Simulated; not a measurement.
# BGeNH (doublet): correlated methods under varied settings at a displaced geometry (v1)

What do other methods and options give for BGeNH (doublet) at this geometry, and how long do they take?

Method: the settings change from run to run; program: unnamed code, Gaussian basis.

21 further runs of the same task are left out: 9 that didn't finish, 12 set aside as unsound or not needed.

## Step 1: The geometry

The geometry is a PBE0/def2-TZVP stationary point (not a proven minimum) with its atoms shifted at random (size 0.040 Å). No spin-orbit coupling is included. The filled d shell of Ge may be among the frozen orbitals whatever the setting's name suggests; the logs give the count.

4 atoms, charge 0, spin multiplicity 2.

Atoms are counted from 1 here; the program's logs count them from 0.

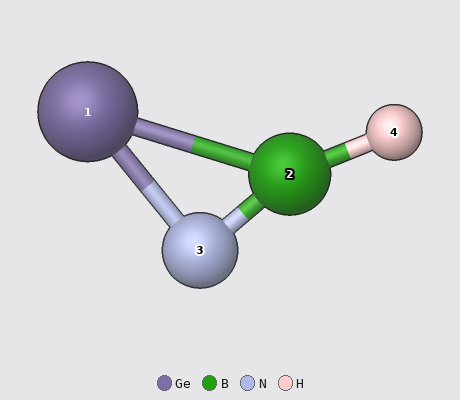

The structure; germanium purple, boron green, nitrogen light blue, hydrogen pink; atoms are numbered from 1 in the order of the file.

## Step 2: MP2 on ROHF/cc-pVDZ

File in.yaml:

```yaml
crystal:
  periodic: [false, false, false]
  atoms:
    - {symbol: Ge, position_ang: [-0.006043, 0.055374, 0.515040]}
    - {symbol: B, position_ang: [-0.006876, 0.431009, -1.677850]}
    - {symbol: N, position_ang: [0.041088, -0.714893, -1.198979]}
    - {symbol: H, position_ang: [-0.061689, 1.320800, -2.460029]}
basis:
  gaussian: {orbitals: cc-pVDZ}
magnetization: {spin_polarized: false, initial_magnetization: 1}
correlation: {method: mp2, electrons: outside_noble_gas}
scf: {lower_state_search: off}
output: {forces: true}
```

Started as:

```sh
> dft run in.yaml --threads 1 --pin off --events-out ev --progress --plain --max-ram 2393MiB
```

The log of the run:

```text
Functional definition: HF
  name "HF"
  cite "Fock, Z. Phys. 61, 126 (1930) doi:10.1007/BF01340294"
  parent pbe
  exchange = exact_x
  correlation = 0
these checks for a lower state are left out or cut short: starts, cluster_reference, orbital_swaps, neighbouring_geometries, increment
640 factors; integrals over basis functions are off by at most 7.8e-4 eV
mean field evaluation 1: about -58636.5580 eV, gradient 4.0e1 eV
mean field evaluation 2: about -58636.6558 eV, gradient 4.0e1 eV
mean field evaluation 4: about -58640.9535 eV, gradient 3.9e0 eV
mean field evaluation 8: about -58641.0599 eV, gradient 4.1e-1 eV
mean field -58641.06324817 eV, -2155.0193260301 hartree, gradient 3.7e-6 eV, S^2 0.750000; 0 other end points of the search recorded, 0 dependent functions left out
16 core orbitals not correlated: weight in the atoms' cores, before any rotation towards them, 0.998 or more for the frozen orbitals, at most 0.002 for the correlated occupied ones
reference -58641.06324817 eV, -2155.0193260301 hartree; 7, 6 occupied and 37, 38 virtual orbitals, 640 factors
second order -8.26302137 eV of doubles, -0.05854070 eV of singles
the calculation of the forces begins
mean field evaluation 16: about -58641.0632 eV, gradient 3.7e-6 eV
Total energy: -58649.38481024 eV, -2155.3251377956 hartree
Atom 0 at    -0.006043     0.055374     0.515040 Å, force    -0.002983     0.069289     0.587669 eV/Å
Atom 1 at    -0.006876     0.431009    -1.677850 Å, force    -0.284468     5.473520    -2.940641 eV/Å
Atom 2 at     0.041088    -0.714893    -1.198979 Å, force     0.263887    -5.683929     2.236687 eV/Å
Atom 3 at    -0.061689     1.320800    -2.460029 Å, force     0.023564     0.141120     0.116284 eV/Å
Dipole moment:    -0.013270     0.278135     0.090378 e Å
Checks for a lower state left out: starts, cluster_reference, orbital_swaps, neighbouring_geometries, increment
```

Wall time 1.7 s (1 thread of Arm Neoverse V2, shared host).

## Step 3: CISD/def2-mTZVP

Edit in.yaml of step 2 so:

```diff
@@ -8,6 +8,4 @@
 basis:
-  gaussian: {orbitals: cc-pVDZ}
+  gaussian: {orbitals: def2-mTZVP}
 magnetization: {spin_polarized: false, initial_magnetization: 1}
-correlation: {method: mp2, electrons: outside_noble_gas}
-scf: {lower_state_search: off}
-output: {forces: true}
+correlation: {active_space: {ras: {orbitals: [6, 1, 54], electrons: 13, max_holes: 2, max_particles: 2}, fixed_orbitals: true}}
```

Same command.

The log of the run:

```text
Functional definition: HF
  name "HF"
  cite "Fock, Z. Phys. 61, 126 (1930) doi:10.1007/BF01340294"
  parent pbe
  exchange = exact_x
  correlation = 0
705 factors; integrals over basis functions are off by at most 6.9e-4 eV
mean field evaluation 1: about -58636.9118 eV, gradient 4.5e1 eV
mean field evaluation 2: about -58636.9435 eV, gradient 4.5e1 eV
mean field evaluation 4: about -58642.2025 eV, gradient 5.0e0 eV
mean field evaluation 8: about -58642.3365 eV, gradient 5.8e-1 eV
mean field evaluation 16: about -58641.9483 eV, gradient 2.9e0 eV
mean field evaluation 32: about -58642.3423 eV, gradient 1.3e-1 eV
mean field -58642.34322063 eV, -2155.0663641501 hartree, gradient 7.2e-6 eV, S^2 0.750000; 4 other end points of the search recorded, 0 dependent functions left out
reference -58642.34322063 eV, -2155.0663641501 hartree; 23, 22 occupied and 54, 55 virtual orbitals, 705 factors
state -58650.51600523 eV, -2155.3667084447 hartree
Total energy: -58650.51600523 eV, -2155.3667084447 hartree
```

It took 14 s on 1 thread of Arm Neoverse V2, shared host; peak memory 0.26 GiB.

From the report: 273,031 determinants.

## Step 4: CCSD(T) on UHF/def2-SVP

File in.yaml:

```yaml
crystal:
  periodic: [false, false, false]
  atoms:
    - {symbol: Ge, position_ang: [-0.006043, 0.055374, 0.515040]}
    - {symbol: B, position_ang: [-0.006876, 0.431009, -1.677850]}
    - {symbol: N, position_ang: [0.041088, -0.714893, -1.198979]}
    - {symbol: H, position_ang: [-0.061689, 1.320800, -2.460029]}
basis:
  gaussian: {orbitals: def2-SVP}
magnetization: {spin_polarized: true, initial_magnetization: 1}
correlation: {method: ccsd_t, electrons: outside_noble_gas, diis_vectors: 12}
accuracy: high
scf: {omitted_lower_state_checks: [cluster_reference]}
```

Same command.

The log of the run, shortened:

```text
Functional definition: HF
  name "HF"
  cite "Fock, Z. Phys. 61, 126 (1930) doi:10.1007/BF01340294"
  parent pbe
[...]
1326 factors; integrals over basis functions are off by at most 4.3e-9 eV
[...]
mean field -58632.96374924 eV, -2154.7216749344 hartree, gradient 3.7e-8 eV, S^2 0.771892; 6 other end points of the search recorded, 0 dependent functions left out
16 core orbitals not correlated: weight in the atoms' cores, before any rotation towards them, 0.998 or more for the frozen orbitals, at most 0.002 for the correlated occupied ones
reference -58632.96374924 eV, -2154.7216749344 hartree; 7, 6 occupied and 42, 43 virtual orbitals, 1326 factors
second order -8.24612275 eV of doubles, -0.00000000 eV of singles
cycle   1  -8.38034220 eV  change   -1.3e-1 eV  update   1.0e-1
[...]
cycle  27  -8.81630632 eV  change  -3.9e-10 eV  update   1.0e-9
perturbative correction -0.40091185 eV, -0.0147332388 hartree
Total energy: -58642.18096742 eV, -2155.0604014548 hartree
Checks for a lower state left out: cluster_reference
```

Wall time 8 s (1 thread of Arm Neoverse V2, shared host); peak memory 0.3 GiB.

From the report: ⟨S²⟩ of the determinant 0.772 (pure doublet: 0.75); correlation -9.2172 eV; T1 0.022; largest double amplitude 0.06.

## Step 5: CCSDT on ROHF/STO-3G

File in.yaml:

```yaml
crystal:
  periodic: [false, false, false]
  atoms:
    - {symbol: Ge, position_ang: [-0.006043, 0.055374, 0.515040]}
    - {symbol: B, position_ang: [-0.006876, 0.431009, -1.677850]}
    - {symbol: N, position_ang: [0.041088, -0.714893, -1.198979]}
    - {symbol: H, position_ang: [-0.061689, 1.320800, -2.460029]}
basis:
  gaussian: {orbitals: STO-3G}
magnetization: {spin_polarized: false, initial_magnetization: 1}
correlation: {method: ccsdt, electrons: all}
scf: {omitted_lower_state_checks: [cluster_reference]}
```

Same command.

The log of the run, shortened:

```text
Functional definition: HF
  name "HF"
  cite "Fock, Z. Phys. 61, 126 (1930) doi:10.1007/BF01340294"
  parent pbe
[...]
426 factors; integrals over basis functions are off by at most 3.5e-8 eV
[...]
mean field -57970.58660141 eV, -2130.3797637268 hartree, gradient 1.4e-6 eV, S^2 0.750000; 4 other end points of the search recorded, 0 dependent functions left out
reference -57970.58660141 eV, -2130.3797637268 hartree; 23, 22 occupied and 6, 7 virtual orbitals, 426 factors
second order -3.98923042 eV of doubles, -0.03166485 eV of singles
cycle   1  -4.13896759 eV  change   -1.2e-1 eV  update   1.1e-1
[...]
cycle  25  -4.70007642 eV  change    4.1e-7 eV  update   2.0e-6
Total energy: -57975.28667782 eV, -2130.5524883493 hartree
Checks for a lower state left out: cluster_reference
```

Wall time 16 s (1 thread of Arm Neoverse V2, shared host).

From the report: correlation -4.7001 eV; T1 0.014; largest double amplitude 0.12.

## Step 6: CCSDT(Q)/B on UHF/STO-3G

File in.yaml:

```yaml
crystal:
  periodic: [false, false, false]
  atoms:
    - {symbol: Ge, position_ang: [-0.006043, 0.055374, 0.515040]}
    - {symbol: B, position_ang: [-0.006876, 0.431009, -1.677850]}
    - {symbol: N, position_ang: [0.041088, -0.714893, -1.198979]}
    - {symbol: H, position_ang: [-0.061689, 1.320800, -2.460029]}
basis:
  gaussian: {orbitals: STO-3G, fitting: {mean_field: def2-universal-jkfit}, point_charges: [{charge: -1.00, position_ang: [3.385, -0.986, -0.294]}]}
magnetization: {spin_polarized: true, initial_magnetization: 1}
correlation: {method: ccsdt_q_b, electrons: all, diis_vectors: 2}
```

Launched as before.

The log of the run, shortened:

```text
Functional definition: HF
  name "HF"
  cite "Fock, Z. Phys. 61, 126 (1930) doi:10.1007/BF01340294"
  parent pbe
[...]
436 factors; integrals over basis functions are off by at most 1.6e-2 eV
[...]
mean field -57970.95859479 eV, -2130.3934342313 hartree, gradient 1.4e-6 eV, S^2 0.783120; 5 other end points of the search recorded, 0 dependent functions left out
determinant -57970.95859479 eV, -2130.3934342313 hartree, with singles and doubles -57975.38308731 eV, -2130.5560313325 hartree
determinant -57970.04662654 eV, -2130.3599200163 hartree, with singles and doubles -57974.64991453 eV, -2130.5290877297 hartree
reference -57970.95859479 eV, -2130.3934342313 hartree; 23, 22 occupied and 6, 7 virtual orbitals, 436 factors
second order -3.90452215 eV of doubles, -0.00000000 eV of singles
cycle   1  -4.06372985 eV  change   -1.6e-1 eV  update   1.0e-1
[...]
cycle  86  -4.61265424 eV  change   -2.5e-8 eV  update   4.4e-6
perturbative correction -0.01495930 eV, -0.0005497442 hartree
Total energy: -57975.58620832 eV, -2130.5634958922 hartree
```

Run time: 76 s. Hardware: 1 thread of Arm Neoverse V2, shared host; peak memory 1.5 GiB.

From the report: ⟨S²⟩ of the determinant 0.783 (pure doublet: 0.75); correlation -4.6276 eV; T1 0.012; largest double amplitude 0.12.

## Step 7: All runs side by side

Where basis and cores are those of an earlier UCCSDT(Q)/cc-pVDZ run (-58650.3919 eV), and the state is the same kind, the miss against it is given.

```
                                           level         correlated  functions  energy (eV)  from UCCSDT(Q) (meV)   time
                             MP2 on ROHF/cc-pVDZ  outside noble gas         60  -58649.3848                1007.1  1.7 s
                                 CISD/def2-mTZVP  outside noble gas         77  -58650.5160                         14 s
                         CCSD(T) on UHF/def2-SVP  outside noble gas         65  -58642.1810                          8 s
                            CCSDT on ROHF/STO-3G                all         29  -57975.2867                         16 s
CCSDT(Q)/B on UHF/STO-3G (beside a point charge)                all         29  -57975.5862                         76 s
```

## Step 8: Results

| quantity | value |
| --- | --- |
| runs | 5 |
| quickest | MP2 on ROHF/cc-pVDZ, 1.7 s |
| slowest | CCSDT(Q)/B on UHF/STO-3G (beside a point charge), 76 s |

**Reading.** Total energies in different bases, with other cores or another treatment of relativity can't be set against each other. CCSDT(Q)/B on UHF/STO-3G (beside a point charge) took 44 times as long as MP2 on ROHF/cc-pVDZ; the jobs differ in more than the method.
